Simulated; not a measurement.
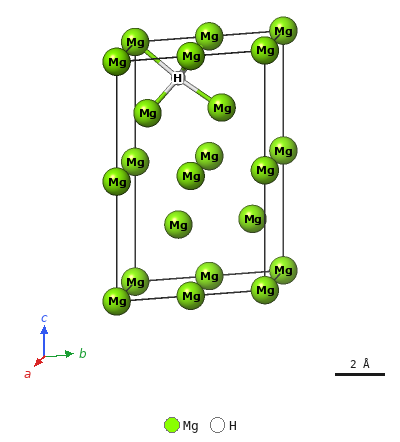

*The structure as given in the input (ball-and-stick view of the cell of the calculation, seen slightly off an axis).*

## Geometry relaxation, with input and output: Mg8H (part 1 of 2)

System: Mg8H (Pm, 9 atoms in the cell).
Method: DFT r2SCAN, scalar-relativistic, plane waves, PAW, no spin polarisation.

The structure derives from a Materials Project entry. It belongs to a series of runs on one base structure; here: 1 H put on empty site 1 of 2 host cells, relaxed.

Output
```
Engine: dft, x86_64-unknown-linux-gnu
Pseudopotentials: kind: paw
Pseudopotential: Mg, paw, valence charge 10, recommended cutoff 500 eV (meta_gga), Mg.paw
Pseudopotential: H, paw, valence charge 1, recommended cutoff 500 eV (meta_gga), H.paw
Functional definition: r2SCAN
  parameter k0 = 0.174
  parameter k1 = 0.065
  parameter a1 = 4.9479
  exchange = r2scan_x(k0 = k0, k1 = k1, a1 = a1)
  correlation = r2scan_c
Crystal: 9 atoms, lattice volume = 180.827 Å³
Basis set: ecut = 500 eV, 4579 PW (Γ), exchange–correlation on 96×192×300 points (64 copies of the dense FFT grid, shifted against one another)
Bands: 50, of which v1, the nominal top of the filled ones, is band 41 counted from 1 (40 counted from 0)
Symmetry: 2 space group operations
Space group: Pm (ITA 6), of the structure as read, at distance tolerance 5.7e-5 Å
k-points: 32 of 72 (time reversal used)
Non-local potential: Mg, projectors of the file, l = 0: 3, l = 1: 2, l = 2: 1
Non-local potential: H, projectors of the file, l = 0: 2, l = 1: 1
PAW form: soft (Blöchl's): semilocal exchange-correlation on the pseudo side does not see the compensation charge
PAW frozen core: Mg, regenerated for the run's functional (the file was generated under x = pbe(κ = 0.804, μ = 0.2195149727645171), c = pbe(β = 0.06672455060314922))
PAW one-centre angular grid: Mg, 302 points (default); XC on 224 Gauss nodes
PAW one-centre angular grid: H, 302 points (default); XC on 160 Gauss nodes
Initial density: superposition of atomic densities (neutral atoms: chi_scale 0, normalization atom), corrected by the library's trained network
Initial wavefunctions: pseudopotential atomic-orbital guess
Functional: x = r2scan, c = r2scan; τ floored in thin density (d = 2e-4 eV/Å³)
SCF iter   1: F=—  HF=-15426.724782 eV  |F-HF|=—  |Δ(HF+E_count)|=         —  Δρ=7.40e-3  dr2=4.77e-2  dr2_τ=4.03e-3  ethr=1.77e-3  ⟨swp⟩=10.8  Hψ=7137  notcnv=0  defer=10
preconditioner: auto → Kerker (q_TF=auto, 2.387 Å⁻¹)  [metal: Δε(μ)=0.043 eV  Ē_g=6.056 eV  σ=0.100 eV  W_gap=0.24  n_scr=48 (ndim 8)  ℏωp=11.4 eV  f_vac=0.000  D(μ)=3.42/eV (n_scr^D=16)]
SCF iter   2: F=—  HF=-15426.759853 eV  |F-HF|=—  |Δ(HF+E_count)|=   3.51e-2  Δρ=3.28e-3  dr2=1.72e-2  dr2_τ=2.22e-4  ethr=5.89e-5  ⟨swp⟩=2.0  Hψ=3367  notcnv=0  defer=89
SCF iter   3: F=—  HF=-15426.761028 eV  |F-HF|=—  |Δ(HF+E_count)|=   1.18e-3  Δρ=1.00e-3  dr2=3.43e-3  dr2_τ=3.01e-5  ethr=2.13e-5  ⟨swp⟩=3.0  Hψ=2845  notcnv=0  defer=89
SCF iter   4: F=—  HF=-15426.761111 eV  |F-HF|=—  |Δ(HF+E_count)|=   8.31e-5  Δρ=2.00e-4  dr2=1.41e-4  dr2_τ=1.34e-6  ethr=4.24e-6  ⟨swp⟩=1.9  Hψ=1691  notcnv=0  defer=89
SCF iter   5: F=—  HF=-15426.761088 eV  |F-HF|=—  |Δ(HF+E_count)|=   2.37e-5  Δρ=3.68e-5  dr2=5.71e-6  dr2_τ=5.99e-8  ethr=1.75e-7  ⟨swp⟩=2.0  Hψ=1793  notcnv=0  defer=89
SCF iter   6: F=—  HF=-15426.761091 eV  |F-HF|=—  |Δ(HF+E_count)|=   3.68e-6  Δρ=7.86e-6  dr2=3.16e-7  dr2_τ=2.82e-9  ethr=7.05e-9  ⟨swp⟩=2.0  Hψ=1793  notcnv=0  defer=89
SCF iter   7: F=-15426.761091 eV  HF=-15426.761091 eV  |F-HF|=1.01e-8  |Δ(HF+E_count)|=   2.55e-8  Δρ=2.46e-6  dr2=1.70e-8  dr2_τ=2.02e-10  ethr=1.23e-10  ⟨swp⟩=9.9  Hψ=6266  notcnv=0
SCF 1 converged in 7 iterations: F = -15426.761091 eV  dr2 = 1.70e-8
  greatest PAW one-centre occupation: 1.000 electrons in one spin orbital (limit 2), on the Mg atom at site 7 (counted from 0), in its partial waves of l = 0
relax step   1: F+E_penalty+E_count = -15426.76109141 eV  Δ(F+E_penalty+E_count) = +0.000e0 eV  max|allowed force component| = 6.860e-2 eV/Å  Δτ_max = 0.0000 Å  P = +0.197 GPa  Ω = 180.827 Å³  (7 SCF iters, dr2 threshold 1.00e-7 eV, accepted)
Crystal: 9 atoms, lattice volume = 182.072 Å³
Basis set: ecut = 500 eV, 4611 PW (Γ), exchange–correlation on 96×192×300 points (64 copies of the dense FFT grid, shifted against one another)
Initial density: handed on by an earlier stage of this run
Initial wavefunctions: those handed on with the density
iter 1 solved again at ethr=8.30e-6 eV; its pass at ethr=3.10e-3 eV (dr2=6.72e-3 eV) is discarded
SCF iter   1: F=—  HF=-15426.738094 eV  |F-HF|=—  |Δ(HF+E_count)|=         —  Δρ=7.93e-4  dr2=6.64e-3  dr2_τ=1.38e-2  ethr=8.30e-6  ⟨swp⟩=2.1  Hψ=8077  notcnv=0
preconditioner: auto → Kerker (q_TF=auto, 2.384 Å⁻¹)  [metal: Δε(μ)=0.027 eV  Ē_g=6.023 eV  σ=0.100 eV  W_gap=0.15  n_scr=48 (ndim 8)  ℏωp=11.3 eV  f_vac=0.000  D(μ)=3.46/eV (n_scr^D=16)]
SCF iter   2: F=—  HF=-15426.763163 eV  |F-HF|=—  |Δ(HF+E_count)|=   2.51e-2  Δρ=5.15e-4  dr2=2.64e-3  dr2_τ=5.12e-6  ethr=8.20e-6  ⟨swp⟩=2.0  Hψ=2992  notcnv=0
SCF iter   3: F=—  HF=-15426.762862 eV  |F-HF|=—  |Δ(HF+E_count)|=   3.01e-4  Δρ=1.48e-4  dr2=1.35e-4  dr2_τ=2.95e-6  ethr=3.26e-6  ⟨swp⟩=1.6  Hψ=1631  notcnv=0
SCF iter   4: F=—  HF=-15426.762850 eV  |F-HF|=—  |Δ(HF+E_count)|=   1.14e-5  Δρ=7.16e-5  dr2=1.19e-5  dr2_τ=1.34e-7  ethr=1.66e-7  ⟨swp⟩=1.8  Hψ=1678  notcnv=0
SCF iter   5: F=-15426.762850 eV  HF=-15426.762850 eV  |F-HF|=6.73e-8  |Δ(HF+E_count)|=   4.91e-8  Δρ=1.73e-5  dr2=7.41e-7  dr2_τ=8.87e-9  ethr=1.11e-9  ⟨swp⟩=5.3  Hψ=6821  notcnv=0
SCF 2 converged in 5 iterations: F = -15426.762850 eV  dr2 = 7.41e-7
  greatest PAW one-centre occupation: 1.000 electrons in one spin orbital (limit 2), on the Mg atom at site 5 (counted from 0), in its partial waves of l = 0
relax step   2: F+E_penalty+E_count = -15426.76285003 eV  Δ(F+E_penalty+E_count) = -1.759e-3 eV  max|allowed force component| = 7.950e-2 eV/Å  Δτ_max = 0.0379 Å  P = -0.111 GPa  Ω = 182.072 Å³  energy of the carried Pulay correction = -2.310e-4 eV  (5 SCF iters, dr2 threshold 9.00e-7 eV, accepted)
Crystal: 9 atoms, lattice volume = 181.592 Å³
Basis set: ecut = 500 eV, 4603 PW (Γ), exchange–correlation on 96×192×300 points (64 copies of the dense FFT grid, shifted against one another)
iter 1 solved again at ethr=2.40e-6 eV; its pass at ethr=3.10e-3 eV (dr2=1.94e-3 eV) is discarded
SCF iter   1: F=—  HF=-15426.757959 eV  |F-HF|=—  |Δ(HF+E_count)|=         —  Δρ=4.01e-4  dr2=2.30e-3  dr2_τ=4.54e-3  ethr=2.40e-6  ⟨swp⟩=3.8  Hψ=7662  notcnv=0
preconditioner: auto → Kerker (q_TF=auto, 2.385 Å⁻¹)  [metal: Δε(μ)=0.029 eV  Ē_g=6.034 eV  σ=0.100 eV  W_gap=0.16  n_scr=48 (ndim 8)  ℏωp=11.4 eV  f_vac=0.000  D(μ)=3.41/eV (n_scr^D=16)]
SCF iter   2: F=—  HF=-15426.766767 eV  |F-HF|=—  |Δ(HF+E_count)|=   8.81e-3  Δρ=2.59e-4  dr2=9.66e-4  dr2_τ=1.25e-6  ethr=2.40e-6  ⟨swp⟩=2.0  Hψ=2905  notcnv=0
SCF iter   3: F=—  HF=-15426.766643 eV  |F-HF|=—  |Δ(HF+E_count)|=   1.24e-4  Δρ=8.45e-5  dr2=4.36e-5  dr2_τ=9.22e-7  ethr=1.19e-6  ⟨swp⟩=1.5  Hψ=1638  notcnv=0
SCF iter   4: F=—  HF=-15426.766633 eV  |F-HF|=—  |Δ(HF+E_count)|=   9.13e-6  Δρ=4.42e-5  dr2=3.82e-6  dr2_τ=5.09e-8  ethr=5.38e-8  ⟨swp⟩=1.8  Hψ=1690  notcnv=0
SCF iter   5: F=-15426.766633 eV  HF=-15426.766633 eV  |F-HF|=1.16e-8  |Δ(HF+E_count)|=   3.99e-9  Δρ=9.98e-6  dr2=2.59e-7  dr2_τ=3.35e-9  ethr=4.88e-10  ⟨swp⟩=4.9  Hψ=5963  notcnv=0
SCF 3 converged in 5 iterations: F = -15426.766633 eV  dr2 = 2.59e-7
relax step   3: F+E_penalty+E_count = -15426.76663346 eV  Δ(F+E_penalty+E_count) = -3.783e-3 eV  max|allowed force component| = 4.498e-2 eV/Å  Δτ_max = 0.0186 Å  P = -0.008 GPa  Ω = 181.592 Å³  energy of the carried Pulay correction = -1.422e-4 eV  (5 SCF iters, dr2 threshold 3.95e-7 eV, accepted)
Crystal: 9 atoms, lattice volume = 181.490 Å³
iter 1 solved again at ethr=4.06e-6 eV; its pass at ethr=3.10e-3 eV (dr2=3.29e-3 eV) is discarded
SCF iter   1: F=—  HF=-15426.762421 eV  |F-HF|=—  |Δ(HF+E_count)|=         —  Δρ=1.37e-3  dr2=3.28e-3  dr2_τ=3.88e-3  ethr=4.06e-6  ⟨swp⟩=2.0  Hψ=6292  notcnv=0
preconditioner: auto → Kerker (q_TF=auto, 2.385 Å⁻¹)  [metal: Δε(μ)=0.017 eV  Ē_g=6.038 eV  σ=0.100 eV  W_gap=0.10  n_scr=48 (ndim 8)  ℏωp=11.4 eV  f_vac=0.000  D(μ)=3.40/eV (n_scr^D=16)]
SCF iter   2: F=—  HF=-15426.768959 eV  |F-HF|=—  |Δ(HF+E_count)|=   6.54e-3  Δρ=9.26e-4  dr2=1.66e-3  dr2_τ=5.86e-6  ethr=4.04e-6  ⟨swp⟩=2.0  Hψ=2875  notcnv=0
SCF iter   3: F=—  HF=-15426.768794 eV  |F-HF|=—  |Δ(HF+E_count)|=   1.65e-4  Δρ=1.29e-4  dr2=3.91e-5  dr2_τ=1.68e-6  ethr=2.05e-6  ⟨swp⟩=2.0  Hψ=1859  notcnv=0
SCF iter   4: F=—  HF=-15426.768801 eV  |F-HF|=—  |Δ(HF+E_count)|=   7.01e-6  Δρ=7.22e-5  dr2=7.63e-6  dr2_τ=1.14e-7  ethr=4.83e-8  ⟨swp⟩=2.0  Hψ=1835  notcnv=0
SCF iter   5: F=—  HF=-15426.768804 eV  |F-HF|=—  |Δ(HF+E_count)|=   3.41e-6  Δρ=1.37e-5  dr2=3.34e-7  dr2_τ=5.60e-9  ethr=9.42e-9  ⟨swp⟩=2.0  Hψ=1868  notcnv=0
SCF iter   6: F=-15426.768804 eV  HF=-15426.768804 eV  |F-HF|=6.49e-9  |Δ(HF+E_count)|=   1.32e-7  Δρ=2.92e-6  dr2=1.96e-8  dr2_τ=3.00e-10  ethr=1.56e-10  ⟨swp⟩=6.0  Hψ=5369  notcnv=0
SCF 4 converged in 6 iterations: F = -15426.768804 eV  dr2 = 1.96e-8
relax step   4: F+E_penalty+E_count = -15426.76880446 eV  Δ(F+E_penalty+E_count) = -2.171e-3 eV  max|allowed force component| = 1.438e-2 eV/Å  Δτ_max = 0.0616 Å  P = -0.008 GPa  Ω = 181.490 Å³  energy of the carried Pulay correction = -1.233e-4 eV  (6 SCF iters, dr2 threshold 1.26e-7 eV, accepted)
Basis set: ecut = 500 eV, 4603 PW (Γ), exchange–correlation on 96×192×320 points (64 copies of the dense FFT grid, shifted against one another)
Initial wavefunctions: pseudopotential atomic-orbital guess (no wavefunctions were taken with the density)
iter 1 solved again at ethr=3.04e-7 eV; its pass at ethr=3.10e-3 eV (dr2=2.46e-4 eV) is discarded
SCF iter   1: F=—  HF=-15426.768939 eV  |F-HF|=—  |Δ(HF+E_count)|=         —  Δρ=1.14e-5  dr2=2.68e-8  dr2_τ=3.85e-8  ethr=3.04e-7  ⟨swp⟩=3.0  Hψ=10947  notcnv=0
eigensolver tolerance schedule: the retry pair's looser diagonalisation over-reported the residual by 9195.19 of it (diagonalisation noise at 9.15 of the residual, at the tolerance the schedule requests for it); recorded, not acted on — ethr = c·dr2/N_el stays at c = 1.0e-1
preconditioner: auto → Kerker (q_TF=auto, 2.385 Å⁻¹)  [metal: Δε(μ)=0.017 eV  Ē_g=6.038 eV  σ=0.100 eV  W_gap=0.09  n_scr=48 (ndim 8)  ℏωp=11.4 eV  f_vac=0.000  D(μ)=3.39/eV (n_scr^D=16)]
SCF iter   2: F=—  HF=-15426.768936 eV  |F-HF|=—  |Δ(HF+E_count)|=   2.69e-6  Δρ=5.99e-6  dr2=1.39e-8  dr2_τ=6.58e-9  ethr=3.30e-11  ⟨swp⟩=2.3  Hψ=2997  notcnv=0
SCF iter   3: F=-15426.768936 eV  HF=-15426.768936 eV  |F-HF|=7.28e-12  |Δ(HF+E_count)|=   6.30e-8  Δρ=7.31e-7  dr2=1.36e-9  dr2_τ=6.63e-11  ethr=2.56e-12  ⟨swp⟩=4.7  Hψ=6549  notcnv=0
SCF 5 converged in 3 iterations: F = -15426.768936 eV  dr2 = 1.36e-9
relax step   5: F+E_penalty+E_count = -15426.76893606 eV  Δ(F+E_penalty+E_count) = -1.316e-4 eV  max|allowed force component| = 1.437e-2 eV/Å  Δτ_max = 0.0000 Å  P = -0.008 GPa  Ω = 181.490 Å³  stress off target by 6.47e-2 GPa  SCF on the basis re-selected at this cell (its energy is not comparable with the rows above)  (3 SCF iters)
```

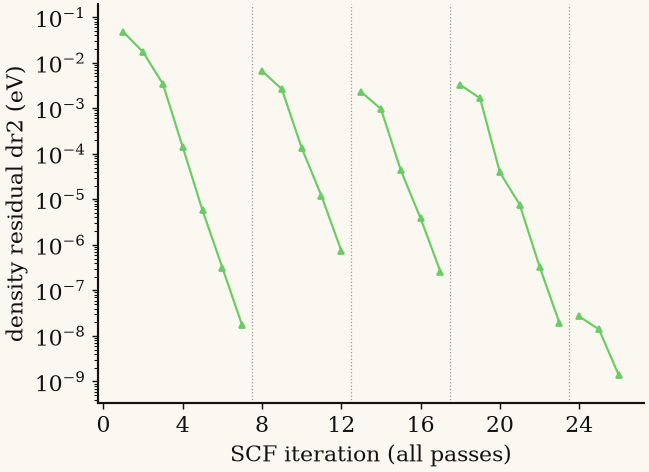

*Convergence of the self-consistent field: density residual dr2 against the SCF iteration. The dotted lines part the SCF passes of the relaxation: geometry steps, rejected trials and re-solves on a re-selected basis.*

The 5 passes take 3 to 7 iterations each, 26 in all.

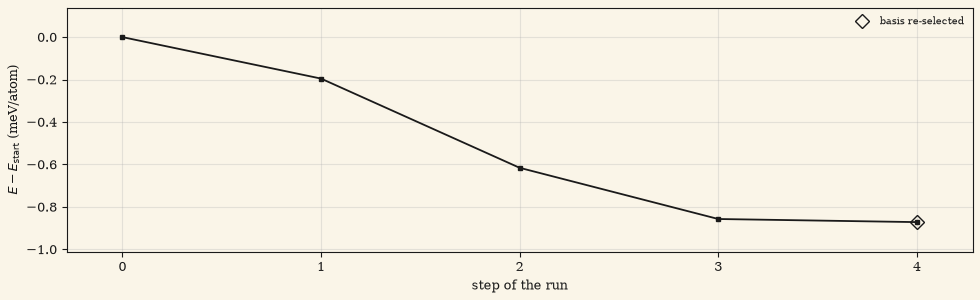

*Progress of the relaxation, step by step (the first geometry is step 0 here and step 1 in the log).*

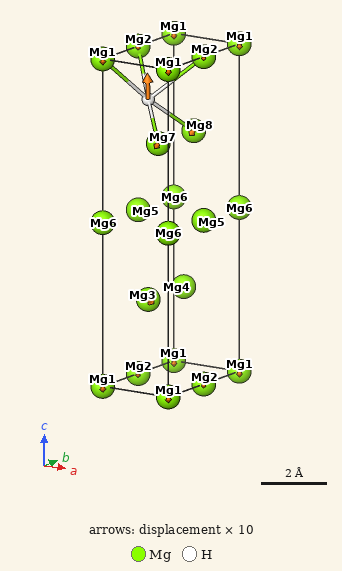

*The starting structure with the displacements (without the part carried along by the change of the cell) as orange arrows, magnified 10 times (ball-and-stick view of the cell of the calculation, seen slightly off an axis).*

Over 3 geometry steps the energy falls by 0.9 meV per atom. Largest force component: 0.069 eV/Å at the start, 0.014 eV/Å at the end. The pressure goes from 0.20 to −0.01 GPa. H9 moves most relative to the cell: 0.086 Å. By element the largest moves are H 0.086 Å, Mg 0.031 Å. Cell: a stays at 3.188 Å, b 6.376 → 6.367 Å (−0.1 %), c 10.272 → 10.327 Å (+0.5 %). Volume +0.4 %. Distances before and after: Mg1–H9 2.329 → 2.261 Å, Mg7–H9 2.166 → 2.230 Å, Mg2–H9 2.329 → 2.275 Å, Mg8–H9 2.166 → 2.206 Å. Among the angles that change: Mg1–H9–Mg8 174.0° → 178.5°, Mg7–H9–Mg7 94.8° → 91.3°, H9–Mg7–H9 94.8° → 91.3°. The space group stays Pm (No. 6). A last SCF at the same geometry on a re-selected plane-wave basis shifts the energy by next to nothing (0.0 meV per atom). (Atoms are counted from 1 in the order of the input.)

Timing: the r2SCAN cell relaxation behind this (9 atoms in its input) took 80 s of wall time on 2 threads of AMD EPYC 7B13 (Zen 3), with a peak memory of 0.9 GiB. Command: `dft run input.yaml --threads 2 --pin off --max-ram 5120MiB --backend cpu --events-out ev --progress --plain --runs-dir out`. The machine was shared, and the program was a development build.
